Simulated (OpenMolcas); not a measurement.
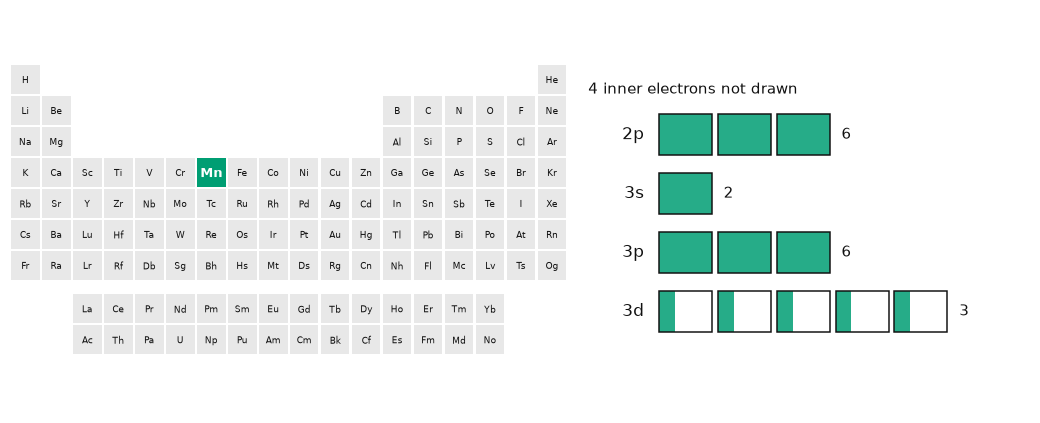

Fig. 1: Left, the place of manganese in the periodic table; right, the outer shells of the leading configuration of the lowest level: a box for each of the 2l + 1 orbitals, shaded by the share of the shell that is filled, with the electron count at the right.

**Multiconfigurational calculation for Mn⁴⁺**

System: Mn⁴⁺, among 6 point charges of −1 e at 1.65 Å, octahedron (Oh), whose field is part of the energies.
Method: state-averaged SS-CASPT2, IPEA shift 0.25, imaginary shift 0.1 hartree, closed shells 3s 3p correlated, active space 3 electrons in the shell 3d, basis ANO-RCC-VDZP, DKH2 scalar Hamiltonian, spin-orbit coupling by RASSI with atomic mean-field integrals (OpenMolcas).

### Input
```
&GATEWAY
Coord
1

Mn 0.0 0.0 0.0
Basis=ANO-RCC-VDZP
Group=XYZ
NoMove
AngMom=0.0 0.0 0.0
AMFI
XField
3 Angstrom 0
1.650000 0.000000 0.000000 -1.000000
0.000000 1.650000 0.000000 -1.000000
0.000000 0.000000 1.650000 -1.000000
&SEWARD
&RASSCF
FileOrb=start.orb
Symmetry=1
Spin=4
nActEl=3 0 0
Inactive=3 6
Ras2=5 0
CIRoot=10 10 1
SDav=10
CIMx=300
Iter=120 100
PrWF=0.3
OrbListing=Nothing
MaxOrb=0
>>> COPY $Project.JobIph JOB001
&RASSCF
FileOrb=start.orb
Symmetry=1
Spin=2
nActEl=3 0 0
Inactive=3 6
Ras2=5 0
CIRoot=40 40 1
SDav=40
CIMx=300
Iter=120 100
PrWF=0.3
OrbListing=Nothing
MaxOrb=0
>>> COPY $Project.JobIph JOB002
&RASSI
NrOfJobIphs=2 10 40
1 2 3 4 5 6 7 8 9 10
1 2 3 4 5 6 7 8 9 10 11 12 13 14 15 16 17 18 19 20 21 22 23 24 25 26 27
28 29 30 31 32 33 34 35 36 37 38 39 40
IphNames
JOB001
JOB002
EJob
SpinOrbit
DIPRint=1.0
SOCoupling=1000.0
Subsets=2
Property=9
'ANGMOM' 1 'ANGMOM' 2 'ANGMOM' 3 'MLTPL  1' 1 'MLTPL  1' 2 'MLTPL  1' 3
'AMFI' 1 'AMFI' 2 'AMFI' 3
SOProperty=3
'ANGMOM' 1 'ANGMOM' 2 'ANGMOM' 3
>>> COPY JOB001 $Project.JobIph
&CASPT2
Multistate=10 1 2 3 4 5 6 7 8 9 10
NoMult
Frozen=2 3
IPEA=0.25
Imaginary=0.1
MaxIter=60
WThr=0.0 0.3 0.05
PrWF=0.5
NoMix
>>> COPY JOB002 $Project.JobIph
&CASPT2
Multistate=40 1 2 3 4 5 6 7 8 9 10 11 12 13 14 15 16 17 18 19 20 21 22
23 24 25 26 27 28 29 30 31 32 33 34 35 36 37 38 39 40
NoMult
Frozen=2 3
IPEA=0.25
Imaginary=0.1
MaxIter=60
WThr=0.0 0.3 0.05
PrWF=0.5
NoMix
```

The file start.orb holds starting orbitals from an earlier step. A driver script formed the levels outside the program, from RASSI's spin-orbit matrix and the CASPT2 energies (for multi-state variants, the effective Hamiltonian), averaged over the components of each term or state. The log and the time are those of the CASPT2 step.

Hardware: 1 thread of Arm Neoverse V1, 24 GiB of memory available, shared host.

Command:
```bash
OMP_NUM_THREADS=1 MOLCAS_MEM=1689 MOLCAS_PROJECT=a pymolcas a.inp > a.log  # once for each step of the input, in one work folder
```

### The program's output (extracts)
```
--- CASPT2 ---
Orbital specifications:
      -----------------------

      Symmetry species                           1   2
                                                ag  au
      Frozen orbitals                            2   3
      Inactive orbitals                          1   3
      Active orbitals                            5   0
      Secondary orbitals                         7  13
      Deleted orbitals                           0   0
      Number of basis functions                 15  19
Type of calculation                        SS-CASPT2
      Fock operator                              state-specific
      IPEA shift                                 0.25
      Real shift                                 0.00
      Imaginary shift                            0.10
      The input orbitals will be transformed to quasi-canonical
Reference energy:       -1161.2691336018
      E2 (Non-variational):      -0.2280983438
      Shift correction:          -0.0000529003
      E2 (Variational):          -0.2281512441
      Total energy:           -1161.4972848460
      Residual norm:              0.0000001423
      Reference weight:           0.96777
      Contributions to the CASPT2 correlation energy
      Active & Virtual Only:         -0.0117776627
      One Inactive Excited:          -0.0997079252
      Two Inactive Excited:          -0.1166127559
Reference energy:       -1161.2542790883
      E2 (Non-variational):      -0.2281014774
      Shift correction:          -0.0000530167
      E2 (Variational):          -0.2281544941
      Total energy:           -1161.4824335824
      Residual norm:              0.0000001783
      Reference weight:           0.96772
      Contributions to the CASPT2 correlation energy
      Active & Virtual Only:         -0.0117310454
      One Inactive Excited:          -0.0997109016
      Two Inactive Excited:          -0.1166595303
::    CASPT2 Root  1     Total energy:  -1161.49728485
::    CASPT2 Root  2     Total energy:  -1161.48243358
::    CASPT2 Root  3     Total energy:  -1161.48357100
::    CASPT2 Root  4     Total energy:  -1161.48346071
::    CASPT2 Root  5     Total energy:  -1161.47123696
::    CASPT2 Root  6     Total energy:  -1161.47109970
::    CASPT2 Root  7     Total energy:  -1161.47062068
::    CASPT2 Root  8     Total energy:  -1161.40320339
::    CASPT2 Root  9     Total energy:  -1161.40310524
::    CASPT2 Root 10     Total energy:  -1161.40358120
--- CASPT2 ---
Orbital specifications:
      -----------------------

      Symmetry species                           1   2
                                                ag  au
      Frozen orbitals                            2   3
      Inactive orbitals                          1   3
      Active orbitals                            5   0
      Secondary orbitals                         7  13
      Deleted orbitals                           0   0
      Number of basis functions                 15  19
Type of calculation                        SS-CASPT2
      Fock operator                              state-specific
      IPEA shift                                 0.25
      Real shift                                 0.00
      Imaginary shift                            0.10
      The input orbitals will be transformed to quasi-canonical
Reference energy:       -1161.1672981108
      E2 (Non-variational):      -0.2379637663
      Shift correction:          -0.0000621412
      E2 (Variational):          -0.2380259075
      Total energy:           -1161.4053240183
      Residual norm:              0.0000000956
      Reference weight:           0.96518
      Contributions to the CASPT2 correlation energy
      Active & Virtual Only:         -0.0140538442
      One Inactive Excited:          -0.1046934973
      Two Inactive Excited:          -0.1192164248
Reference energy:       -1161.1672981108
      E2 (Non-variational):      -0.2380172945
      Shift correction:          -0.0000621858
      E2 (Variational):          -0.2380794803
      Total energy:           -1161.4053775911
      Residual norm:              0.0000000958
      Reference weight:           0.96516
      Contributions to the CASPT2 correlation energy
      Active & Virtual Only:         -0.0140538085
      One Inactive Excited:          -0.1047465129
      Two Inactive Excited:          -0.1192169731
::    CASPT2 Root  1     Total energy:  -1161.40532402
::    CASPT2 Root  2     Total energy:  -1161.40537759
::    CASPT2 Root  3     Total energy:  -1161.40334107
::    CASPT2 Root  4     Total energy:  -1161.40325715
::    CASPT2 Root  5     Total energy:  -1161.40321896
::    CASPT2 Root  6     Total energy:  -1161.40182699
::    CASPT2 Root  7     Total energy:  -1161.39632758
::    CASPT2 Root  8     Total energy:  -1161.39625647
::    CASPT2 Root  9     Total energy:  -1161.39611589
::    CASPT2 Root 10     Total energy:  -1161.37529880
::    CASPT2 Root 11     Total energy:  -1161.37519730
::    CASPT2 Root 12     Total energy:  -1161.37534889
::    CASPT2 Root 13     Total energy:  -1161.37245660
::    CASPT2 Root 14     Total energy:  -1161.37243449
::    CASPT2 Root 15     Total energy:  -1161.37248474
::    CASPT2 Root 16     Total energy:  -1161.36661082
::    CASPT2 Root 17     Total energy:  -1161.36697578
::    CASPT2 Root 18     Total energy:  -1161.36136346
::    CASPT2 Root 19     Total energy:  -1161.36153376
::    CASPT2 Root 20     Total energy:  -1161.36151263
::    CASPT2 Root 21     Total energy:  -1161.35645438
::    CASPT2 Root 22     Total energy:  -1161.35640826
::    CASPT2 Root 23     Total energy:  -1161.35638921
::    CASPT2 Root 24     Total energy:  -1161.35803339
::    CASPT2 Root 25     Total energy:  -1161.35805477
::    CASPT2 Root 26     Total energy:  -1161.35694077
::    CASPT2 Root 27     Total energy:  -1161.34424011
::    CASPT2 Root 28     Total energy:  -1161.34424852
::    CASPT2 Root 29     Total energy:  -1161.29287470
::    CASPT2 Root 30     Total energy:  -1161.29028067
```

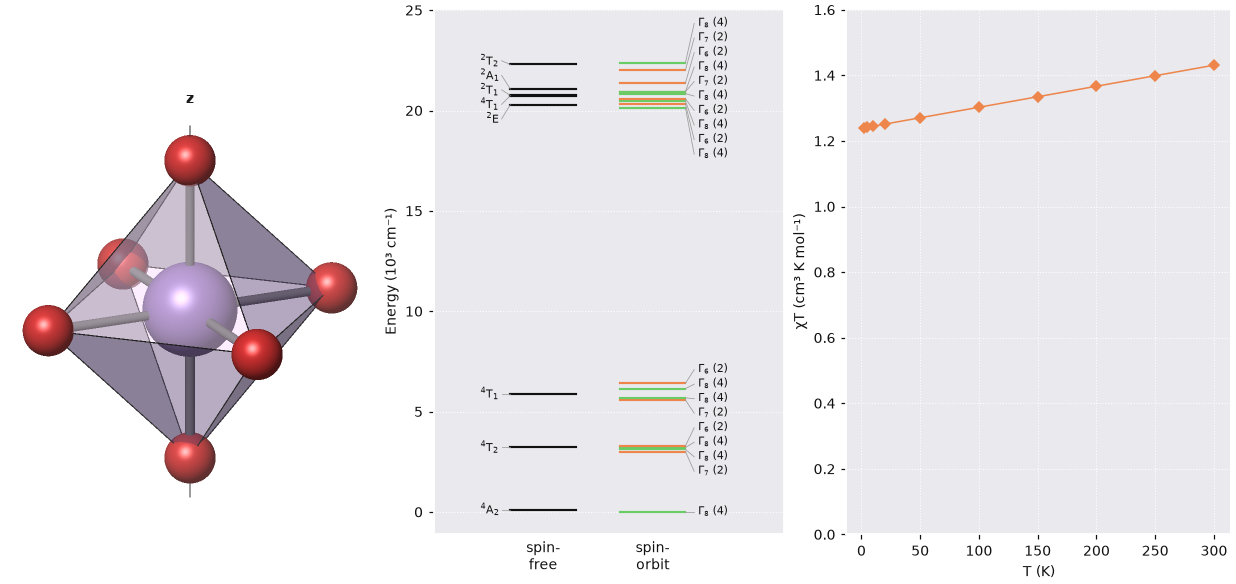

Fig. 2: Mn⁴⁺ (3d³) among 6 point charges of −1 e at 1.65 Å, arranged as: octahedron (Oh), with its levels and susceptibility. Labels give the representation in O, Td, D4 or D3 as the site allows (double group for half-integer spin) where it could be assigned and, in brackets, the degeneracy; spin-free states, where drawn, share the zero of the spin-orbit levels. Powder susceptibility by Van Vleck's formula. The ground level is Γ₈, 4-fold degenerate, 100 % from states of spin multiplicity 4. The next level lies at 3,010 cm⁻¹ (Γ₇). The lowest spin-free state is ⁴A₂, from the free-ion F term; of the same spin there follow at 3,100 cm⁻¹ (⁴T₂), 5,770 cm⁻¹ (⁴T₁) and 20,600 cm⁻¹ (⁴T₁) above it. χT is 1.24 cm³ K mol⁻¹ at 2 K and 1.43 at 300 K, an effective moment of 3.38 μB.

### Summary

| quantity | value |
| --- | --- |
| outcome | converged; degenerate states are split by up to 250 cm⁻¹ |
| energy of the lowest spin-free term | −1161.49728 hartree |
| energy of the lowest spin-orbit level | −1161.49782 hartree |
| CASPT2 correlation energy | −0.2282 hartree |
| largest spread among components of a term | 249.6 cm⁻¹ |
| lowest reference weight | 0.960 |
| wall time | 3.4 s |

### Notes

The components of ⁴T2, which symmetry makes degenerate, are split by 250 cm⁻¹ in CASPT2, and those of 5 more by over 50 cm⁻¹. This is an artefact; the levels of such states rest on averages and are uncertain by about as much. Caveats: point charges lack covalency, field too small at true ligand charges.
